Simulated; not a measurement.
## Geometry relaxation of Al$_{2}$O$_{3}$ (part 1 of 2)

The run: geometry relaxation of Al$_{2}$O$_{3}$ (Pmn2₁, 10 atoms in the cell). Method and program: DFT, PBE, plane-wave PAW, default files, scalar-relativistic, no spin polarisation.

It belongs to a series of runs on one base structure; here: z stretched by +3 %, ions relaxed. Figures and captions count atoms from 1; the log counts them from 0 in places.

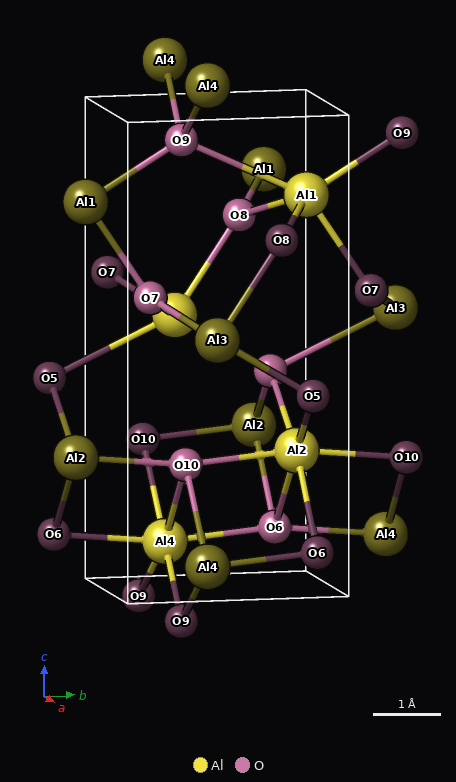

Figure 1. The structure as given in the input (ball-and-stick view of the cell of the calculation, seen slightly off an axis; neighbours outside the cell are drawn fainter; atoms are numbered from 1 in the order of the input).

## Input file
```yaml
crystal:
  lattice:
    - [2.7895, 0.0, 0.0]
    - [0.0, 3.4009, 0.0]
    - [0.0, 0.0, 7.288486]
  atoms:
    - { symbol: Al, position: [0.743173761, 0.8589815833, 0.8232046871] }
    - { symbol: Al, position: [0.7431297371, 0.8144002448, 0.2928108783] }
    - { symbol: Al, position: [0.2431738728, 0.3589852018, 0.5544747868] }
    - { symbol: Al, position: [0.2431293817, 0.3144074248, 0.0848504159] }
    - { symbol: O, position: [0.2431348652, 0.792450635, 0.4322075959] }
    - { symbol: O, position: [0.2430905488, 0.8114149403, 0.1068690669] }
    - { symbol: O, position: [0.7431743523, 0.1510764189, 0.6198955921] }
    - { symbol: O, position: [0.2431697025, 0.6510957636, 0.7577627617] }
    - { symbol: O, position: [0.7431316019, 0.2924769083, 0.945446643] }
    - { symbol: O, position: [-0.2569078233, 0.311410879, 0.2707775723] }
kpoints:
  mp_grid: { grid: [11, 9, 5] }
scf:
  occupations: { method: fermi_dirac, width: 0.02 }
hamiltonian:
  xc: pbe
  pseudopotentials: { kind: paw }
output:
  forces: true
  stress: true
  populations: true
  efg:
    quadrupole_moments_barn: { Al: 0.1466, O: -0.02558 }
    contact_densities: true
  write_density: true
  write_potential: true
  elf: true
  volumetric_format: npy
relax:
  f_tol: 0.02
  max_steps: 60
```

Run as:
```bash
dft run input.yaml --threads 4 --pin off --max-ram 8192MiB --backend cpu --events-out ev --progress --plain --runs-dir out
```

## Output
```
Warning: at least one further symmetry operation maps every atom of the structure, as the run holds it, onto an atom to within 2.71e-5 (fractional), and is not used: no operation is sought that the atoms, as the run holds them, miss by more than 2.00e-5, twice crystal.symmetry.tolerance (1.0e-5). The run uses 1 unitary operations. The run imposes no operation that its atoms and lattice do not hold. Figures that only the operations left out would make equal are not made equal, and some can differ by far more than the structure misses those operations by: interpolated phonon frequencies and what the tetrahedron methods give by atom among them (crystal.symmetry.tolerance lists what is known). If the more symmetric structure is meant (of a frozen-density pass: in the run whose state it reads), write the positions to more decimals or symmetrise them. If the atoms are displaced on purpose, the operation is rightly left out
Warning: output.stress: scf.convergence.dr2_threshold = 1e-7 eV (the SCF's general default) is looser than the 1e-9 eV advised for a printed stress (1e-10 eV for each atom of the cell: 10). What an SCF threshold leaves in a stress goes as its square root, and in the free energy as the threshold itself, and one threshold admits the most on a small cell: of the crystals measured, under no hybrid functional and no lock of the moments, on runs that ended without the residual-converged pass, on stresses that held no estimate of that error, the worst erred by over 100 MPa in a component at 1e-7 eV an atom and by under 5 at 1e-10. Every solve of this run answers to scf.convergence.dr2_threshold, and the tensor of one is reported: a single SCF on the reported geometry and on this run's grids (its basis.xc_grid and basis.ecutrho_ratio typed), with scf.convergence.dr2_threshold at 1e-9 eV or tighter, prints it and tightens no other solve. Else set scf.convergence.dr2_threshold to 1e-9 eV or tighter. The threshold is an SCF's pass mark: one that does not reach it within its budget of iterations ends unconverged, or closes short of it on a stop that the run arms, and scf.convergence.dr2_threshold's page says what that costs each kind of run
Engine: dft, aarch64-unknown-linux-gnu
Pseudopotentials: kind: paw
Pseudopotential: Al, paw, valence charge 3, recommended cutoff 420 eV (normal), Al.paw
Pseudopotential: O, paw, valence charge 6, recommended cutoff 420 eV (normal), O.paw
Functional definition: PBE
  parameter kappa = 0.804
  parameter beta = 0.06672455060314922
  exchange = pbe_x(kappa = kappa, mu = beta*pi^2/3)
  correlation = pbe_c(beta = beta)
Crystal: 10 atoms, lattice volume = 69.144 Å³
Basis set: ecut = 420 eV, 1363 PW (Γ), exchange–correlation on 40×48×100 points (8 copies of the dense FFT grid, shifted against one another)
Bands: 34, of which v1, the nominal top of the filled ones, is band 24 counted from 1 (23 counted from 0)
Symmetry: 1 space group operations
Space group: P1 (ITA 1), of the structure as read, at distance tolerance 4.1e-5 Å
k-points: 248 of 495 (time reversal used)
Non-local potential: Al, projectors of the file, l = 0: 2, l = 1: 2, l = 2: 1
Non-local potential: O, projectors of the file, l = 0: 2, l = 1: 2, l = 2: 1
PAW form: soft (Blöchl's): semilocal exchange-correlation on the pseudo side does not see the compensation charge
PAW one-centre angular grid: Al, 110 points (default); XC on 64 Gauss nodes
PAW one-centre angular grid: O, 110 points (default); XC on 64 Gauss nodes
Initial density: superposition of atomic densities (neutral atoms: chi_scale 0, normalization atom), corrected by the library's trained network
Initial wavefunctions: pseudopotential atomic-orbital guess
Functional: x = pbe(κ = 0.804, μ = 0.2195149727645171), c = pbe(β = 0.06672455060314922)
SCF iter   1: F=—  HF=-5561.636068 eV  |F-HF|=—  |Δ(HF+E_count)|=         —  Δρ=6.15e-3  dr2=4.83e-2  ethr=1.77e-3  ⟨swp⟩=8.2  Hψ=47999  notcnv=0  defer=22
preconditioner: auto → Resta (q_TF=auto, 2.567 Å⁻¹)  ε∞=3.6  [insulator: Δε(μ)=5.824 eV  Ē_g=19.051 eV  σ=0.020 eV  W_gap=1.00  n_scr=20 (ndim 8)  ℏωp=30.9 eV  f_vac=0.000  D(μ)=0.00/eV (n_scr^D=0)  ε∞_Penn≈3.6]
SCF iter   2: F=—  HF=-5561.624019 eV  |F-HF|=—  |Δ(HF+E_count)|=   1.20e-2  Δρ=2.43e-3  dr2=1.02e-2  ethr=1.01e-4  ⟨swp⟩=2.8  Hψ=15306  notcnv=0  defer=1228
SCF iter   3: F=—  HF=-5561.621617 eV  |F-HF|=—  |Δ(HF+E_count)|=   2.40e-3  Δρ=8.71e-4  dr2=1.43e-3  ethr=2.13e-5  ⟨swp⟩=2.5  Hψ=11614  notcnv=0  defer=1228
SCF iter   4: F=—  HF=-5561.621171 eV  |F-HF|=—  |Δ(HF+E_count)|=   4.46e-4  Δρ=3.23e-4  dr2=4.34e-5  ethr=2.97e-6  ⟨swp⟩=2.2  Hψ=12279  notcnv=0  defer=1228
SCF iter   5: F=—  HF=-5561.621172 eV  |F-HF|=—  |Δ(HF+E_count)|=   1.10e-6  Δρ=1.17e-4  dr2=6.08e-6  ethr=9.03e-8  ⟨swp⟩=2.3  Hψ=12508  notcnv=0  defer=1228
SCF iter   6: F=-5561.621171 eV  HF=-5561.621171 eV  |F-HF|=6.51e-9  |Δ(HF+E_count)|=   1.57e-6  Δρ=2.42e-5  dr2=2.29e-7  ethr=1.27e-8  ⟨swp⟩=10.0  Hψ=54466  notcnv=0
SCF 1 converged in 6 iterations: F = -5561.621171 eV  dr2 = 2.29e-7
  Residual-converged pass: ⟨swp⟩=1.0  Hψ=9424  notcnv=0  max |occ|·‖R‖ = 7.1e-9 eV (tolerance 1.0e-8 eV)  dr2=2.29e-7  dr2_onsite=3.01e-8  max |Δocc| = 0.0e0
  greatest PAW one-centre occupation: 0.877 electrons in one spin orbital (limit 2), on the O atom at site 7 (counted from 0), in its partial waves of l = 0
relax step   1: F+E_penalty+E_count = -5561.62117088 eV  Δ(F+E_penalty+E_count) = +0.000e0 eV  max|allowed force component| = 5.348e-1 eV/Å  Δτ_max = 0.0000 Å  (6 SCF iters, dr2 threshold 1.00e-5 eV, accepted)
Initial density: handed on by an earlier stage of this run
Initial wavefunctions: those handed on with the density
iter 1 solved again at ethr=5.25e-6 eV; its pass at ethr=3.10e-3 eV (dr2=2.52e-3 eV) is discarded
SCF iter   1: F=—  HF=-5561.637597 eV  |F-HF|=—  |Δ(HF+E_count)|=         —  Δρ=1.95e-3  dr2=2.59e-3  ethr=5.25e-6  ⟨swp⟩=2.2  Hψ=26226  notcnv=0  defer=1224
preconditioner: auto → Resta (q_TF=auto, 2.567 Å⁻¹)  ε∞=3.6  [insulator: Δε(μ)=5.781 eV  Ē_g=19.053 eV  σ=0.020 eV  W_gap=1.00  n_scr=20 (ndim 8)  ℏωp=30.9 eV  f_vac=0.000  D(μ)=0.00/eV (n_scr^D=0)  ε∞_Penn≈3.6]
SCF iter   2: F=—  HF=-5561.636781 eV  |F-HF|=—  |Δ(HF+E_count)|=   8.17e-4  Δρ=9.34e-4  dr2=6.10e-4  ethr=5.25e-6  ⟨swp⟩=2.0  Hψ=11679  notcnv=0  defer=1224
SCF iter   3: F=—  HF=-5561.636557 eV  |F-HF|=—  |Δ(HF+E_count)|=   2.24e-4  Δρ=1.94e-4  dr2=1.84e-5  ethr=1.27e-6  ⟨swp⟩=2.0  Hψ=11632  notcnv=0  defer=1224
SCF iter   4: F=-5561.636553 eV  HF=-5561.636553 eV  |F-HF|=4.69e-7  |Δ(HF+E_count)|=   3.63e-6  Δρ=7.05e-5  dr2=1.72e-6  ethr=3.72e-8  ⟨swp⟩=10.1  Hψ=64685  notcnv=0
SCF 2 converged in 4 iterations: F = -5561.636553 eV  dr2 = 1.72e-6
  Residual-converged pass: ⟨swp⟩=1.0  Hψ=9428  notcnv=0  max |occ|·‖R‖ = 7.1e-9 eV (tolerance 1.0e-8 eV)  dr2=1.72e-6  dr2_onsite=9.83e-8  max |Δocc| = 0.0e0
relax step   2: F+E_penalty+E_count = -5561.63655287 eV  Δ(F+E_penalty+E_count) = -1.538e-2 eV  max|allowed force component| = 3.425e-1 eV/Å  Δτ_max = 0.0099 Å  (4 SCF iters, dr2 threshold 1.79e-5 eV, accepted)
SCF iter   1: F=—  HF=-5561.656124 eV  |F-HF|=—  |Δ(HF+E_count)|=         —  Δρ=5.11e-3  dr2=2.66e-2  ethr=5.66e-4  ⟨swp⟩=4.2  Hψ=23065  notcnv=0  defer=1395
preconditioner: auto → Resta (q_TF=auto, 2.567 Å⁻¹)  ε∞=3.6  [insulator: Δε(μ)=5.919 eV  Ē_g=19.119 eV  σ=0.020 eV  W_gap=1.00  n_scr=20 (ndim 8)  ℏωp=30.9 eV  f_vac=0.000  D(μ)=0.00/eV (n_scr^D=0)  ε∞_Penn≈3.6]
SCF iter   2: F=—  HF=-5561.648625 eV  |F-HF|=—  |Δ(HF+E_count)|=   7.50e-3  Δρ=2.55e-3  dr2=6.61e-3  ethr=5.54e-5  ⟨swp⟩=2.5  Hψ=12890  notcnv=0  defer=1395
SCF iter   3: F=—  HF=-5561.646406 eV  |F-HF|=—  |Δ(HF+E_count)|=   2.22e-3  Δρ=8.92e-4  dr2=8.12e-4  ethr=1.38e-5  ⟨swp⟩=2.3  Hψ=12482  notcnv=0  defer=1395
SCF iter   4: F=—  HF=-5561.646164 eV  |F-HF|=—  |Δ(HF+E_count)|=   2.42e-4  Δρ=2.83e-4  dr2=4.58e-5  ethr=1.69e-6  ⟨swp⟩=2.5  Hψ=11144  notcnv=0  defer=1395
SCF iter   5: F=—  HF=-5561.646156 eV  |F-HF|=—  |Δ(HF+E_count)|=   8.12e-6  Δρ=1.02e-4  dr2=4.22e-6  ethr=1.53e-8  ⟨swp⟩=10.5  Hψ=65453  notcnv=0
SCF iter   6: F=-5561.646155 eV  HF=-5561.646155 eV  |F-HF|=1.29e-7  |Δ(HF+E_count)|=   8.33e-7  Δρ=3.23e-5  dr2=3.71e-7  ethr=8.80e-9  ⟨swp⟩=9.8  Hψ=53065  notcnv=0
SCF 3 converged in 6 iterations: F = -5561.646155 eV  dr2 = 3.71e-7
  greatest PAW one-centre occupation: 0.878 electrons in one spin orbital (limit 2), on the O atom at site 7 (counted from 0), in its partial waves of l = 0
relax step   3: F+E_penalty+E_count = -5561.64615490 eV  Δ(F+E_penalty+E_count) = -9.602e-3 eV  max|allowed force component| = 2.019e-1 eV/Å  Δτ_max = 0.0422 Å  (6 SCF iters, dr2 threshold 7.33e-6 eV, accepted)
SCF iter   1: F=—  HF=-5561.653885 eV  |F-HF|=—  |Δ(HF+E_count)|=         —  Δρ=2.32e-3  dr2=5.36e-3  ethr=9.08e-5  ⟨swp⟩=3.4  Hψ=20501  notcnv=0  defer=1399
preconditioner: auto → Resta (q_TF=auto, 2.567 Å⁻¹)  ε∞=3.6  [insulator: Δε(μ)=5.888 eV  Ē_g=19.111 eV  σ=0.020 eV  W_gap=1.00  n_scr=20 (ndim 8)  ℏωp=30.9 eV  f_vac=0.000  D(μ)=0.00/eV (n_scr^D=0)  ε∞_Penn≈3.6]
SCF iter   2: F=—  HF=-5561.652397 eV  |F-HF|=—  |Δ(HF+E_count)|=   1.49e-3  Δρ=1.11e-3  dr2=1.38e-3  ethr=1.12e-5  ⟨swp⟩=2.3  Hψ=12229  notcnv=0  defer=1399
SCF iter   3: F=—  HF=-5561.651909 eV  |F-HF|=—  |Δ(HF+E_count)|=   4.88e-4  Δρ=4.27e-4  dr2=1.81e-4  ethr=2.88e-6  ⟨swp⟩=2.0  Hψ=10725  notcnv=0  defer=1399
SCF iter   4: F=—  HF=-5561.651853 eV  |F-HF|=—  |Δ(HF+E_count)|=   5.62e-5  Δρ=1.28e-4  dr2=8.99e-6  ethr=2.95e-8  ⟨swp⟩=9.2  Hψ=60647  notcnv=0
SCF iter   5: F=-5561.651851 eV  HF=-5561.651851 eV  |F-HF|=7.56e-7  |Δ(HF+E_count)|=   1.25e-6  Δρ=5.16e-5  dr2=1.12e-6  ethr=1.87e-8  ⟨swp⟩=10.0  Hψ=53504  notcnv=0
SCF 4 converged in 5 iterations: F = -5561.651851 eV  dr2 = 1.12e-6
  Residual-converged pass: ⟨swp⟩=1.0  Hψ=9424  notcnv=0  max |occ|·‖R‖ = 7.0e-9 eV (tolerance 1.0e-8 eV)  dr2=1.12e-6  dr2_onsite=1.10e-7  max |Δocc| = 0.0e0
relax step   4: F+E_penalty+E_count = -5561.65185069 eV  Δ(F+E_penalty+E_count) = -5.696e-3 eV  max|allowed force component| = 9.050e-2 eV/Å  Δτ_max = 0.0143 Å  (5 SCF iters, dr2 threshold 1.42e-5 eV, accepted)
SCF iter   1: F=—  HF=-5561.652250 eV  |F-HF|=—  |Δ(HF+E_count)|=         —  Δρ=4.55e-4  dr2=9.23e-5  ethr=4.02e-6  ⟨swp⟩=2.3  Hψ=19532  notcnv=0  defer=1385
preconditioner: auto → Resta (q_TF=auto, 2.567 Å⁻¹)  ε∞=3.6  [insulator: Δε(μ)=5.874 eV  Ē_g=19.106 eV  σ=0.020 eV  W_gap=1.00  n_scr=20 (ndim 8)  ℏωp=30.9 eV  f_vac=0.000  D(μ)=0.00/eV (n_scr^D=0)  ε∞_Penn≈3.6]
SCF iter   2: F=—  HF=-5561.652242 eV  |F-HF|=—  |Δ(HF+E_count)|=   7.96e-6  Δρ=1.99e-4  dr2=1.89e-5  ethr=1.92e-7  ⟨swp⟩=2.5  Hψ=16343  notcnv=0  defer=1385
SCF iter   3: F=-5561.652236 eV  HF=-5561.652237 eV  |F-HF|=5.84e-7  |Δ(HF+E_count)|=   5.17e-6  Δρ=6.30e-5  dr2=1.57e-6  ethr=3.43e-9  ⟨swp⟩=8.0  Hψ=54594  notcnv=0
SCF 5 converged in 3 iterations: F = -5561.652236 eV  dr2 = 1.57e-6
relax step   5: F+E_penalty+E_count = -5561.65223609 eV  Δ(F+E_penalty+E_count) = -3.854e-4 eV  max|allowed force component| = 4.121e-3 eV/Å  Δτ_max = 0.0032 Å  (3 SCF iters, dr2 threshold 1.65e-6 eV, accepted)
iter 1 solved again at ethr=3.81e-9 eV; its pass at ethr=3.10e-3 eV (dr2=1.83e-6 eV) is discarded
SCF iter   1: F=—  HF=-5561.652220 eV  |F-HF|=—  |Δ(HF+E_count)|=         —  Δρ=7.07e-5  dr2=1.88e-6  ethr=3.81e-9  ⟨swp⟩=1.0  Hψ=22825  notcnv=0  defer=1385
preconditioner: auto → Resta (q_TF=auto, 2.567 Å⁻¹)  ε∞=3.6  [insulator: Δε(μ)=5.873 eV  Ē_g=19.105 eV  σ=0.020 eV  W_gap=1.00  n_scr=20 (ndim 8)  ℏωp=30.9 eV  f_vac=0.000  D(μ)=0.00/eV (n_scr^D=0)  ε∞_Penn≈3.6]
SCF iter   2: F=—  HF=-5561.652236 eV  |F-HF|=—  |Δ(HF+E_count)|=   1.69e-5  Δρ=2.75e-5  dr2=3.62e-7  ethr=3.81e-9  ⟨swp⟩=2.0  Hψ=12999  notcnv=0  defer=1385
SCF iter   3: F=—  HF=-5561.652236 eV  |F-HF|=—  |Δ(HF+E_count)|=   3.99e-9  Δρ=1.46e-5  dr2=1.01e-7  ethr=2.08e-10  ⟨swp⟩=8.1  Hψ=45817  notcnv=0
SCF iter   4: F=-5561.652236 eV  HF=-5561.652236 eV  |F-HF|=9.19e-10  |Δ(HF+E_count)|=   5.23e-9  Δρ=2.68e-6  dr2=2.91e-9  ethr=2.08e-10  ⟨swp⟩=8.0  Hψ=44217  notcnv=0
SCF 6 converged in 4 iterations: F = -5561.652236 eV  dr2 = 2.91e-9
relax step   6: F+E_penalty+E_count = -5561.65223648 eV  Δ(F+E_penalty+E_count) = -3.868e-7 eV  max|allowed force component| = 4.323e-3 eV/Å  Δτ_max = 0.0000 Å  (4 SCF iters, accepted)
```

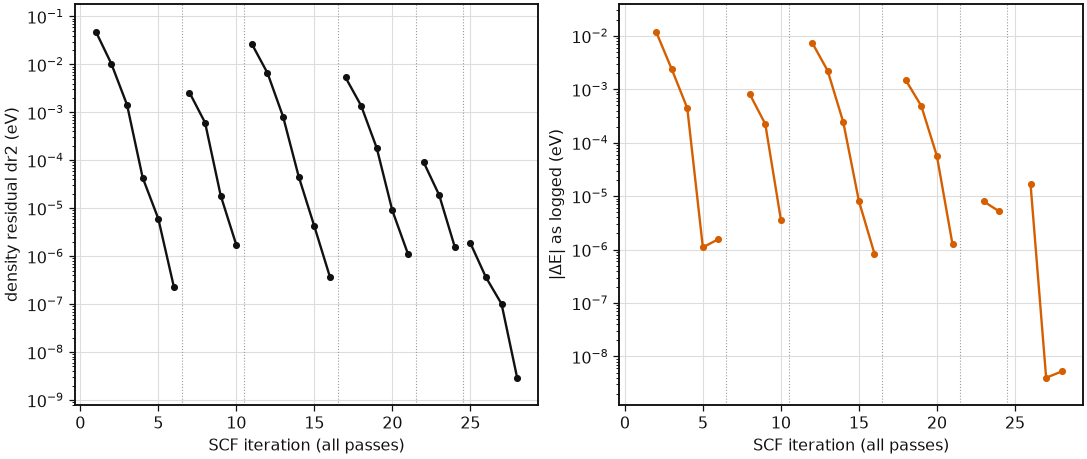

Figure 2. Convergence of the self-consistent field: density residual dr2 and size of the energy change against the SCF iteration. The dotted lines part the SCF passes of the relaxation: geometry steps, rejected trials and re-solves on a re-selected basis. The 6 passes take 3 to 6 iterations each, 28 in all.

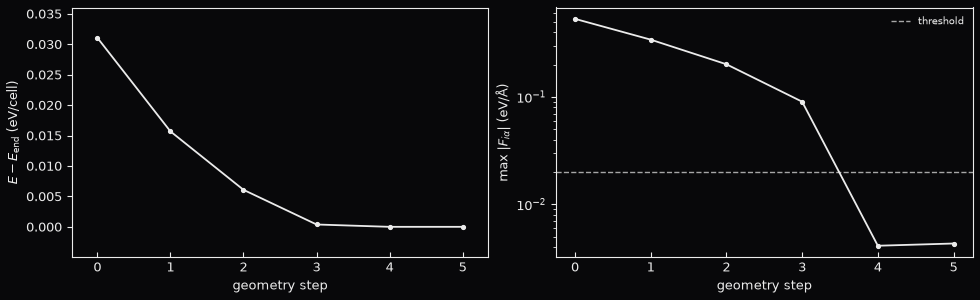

Figure 3. Progress of the relaxation, step by step (the first geometry is step 0 here and step 1 in the log).

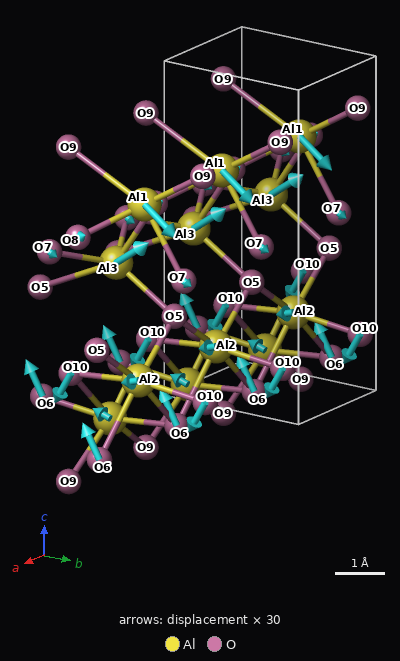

Figure 4. The starting structure with the displacements as teal arrows, magnified 30 times (ball-and-stick view of the cell of the calculation, repeated 3 × 1 × 1, with bonded neighbours outside it, seen at an oblique angle). Over 5 geometry steps the energy falls by 31.1 meV per cell of the calculation. The largest force component goes from 0.53 to 0.0043 eV/Å. The largest moves, 0.034 Å, are those of Al1 and Al3. Largest moves by element: Al 0.034 Å, O 0.028 Å. The lattice vectors keep their values. Among the contacts that change: Al1–O9 2.123 → 2.162 Å, Al1–O7 1.784 → 1.758 Å, Al2–O6 1.945 → 1.924 Å. The space group stays Pmn2_1 (No. 31). (Atoms are counted from 1 in the order of the input.)

```
NSCF: frozen V_eff on 248 k-points
the band table was solved once a step of the walk had ended and its energy, with any forces and stress, was formed, with the checks that follow a solve (47410 applications of the Hamiltonian). They found nothing against the state; the energy, forces and stress were not computed again (output.eigenvalues in the input reference)
SCF converged after 4 iterations
Free energy (F): -5561.652236 eV
Harris-Foulkes:  -5561.652236 eV  (|F-HF|=9.19e-10)
Internal energy: -5561.652236 eV  (E = F + TS)
E sigma→0 (E₀):  -5561.652236 eV
Fermi energy:    15.150177 eV
--- Per-component energies (eV) ---
  E_band       = 187.870670
  E_kinetic    = 1238.478391
  E_local      = -1784.391895  (includes V_loc(G=0)·N_el)
  E_nonlocal   = 337.739686
  E_hartree    = 677.494059
  E_xc         = -626.721884
  E_vxc        = -714.036984  (∫ρ·V_xc dr)
  E_paw        = -2832.679734  (= ΣΔE_a)
  E_vpaw       = -244.920839  (= ΣTr[D̂ρ^β])
  E_aug_tail   = 0.015726  (compensation charges beyond the density's cutoff)
  E_ewald      = -2571.586586
  E_smearing   = -0.000000  (= −TS)
  E_closure    = 0.000000  (closes the sum)
  Σ components = -5561.652236   (vs F -5561.652236, Δ=0.00e0)
```

Time and hardware: the run behind this (10 atoms in its input) took 63 s on 4 threads of Arm Neoverse V2, with a peak memory of 0.81 GiB. The host was shared, and the program was a development build.
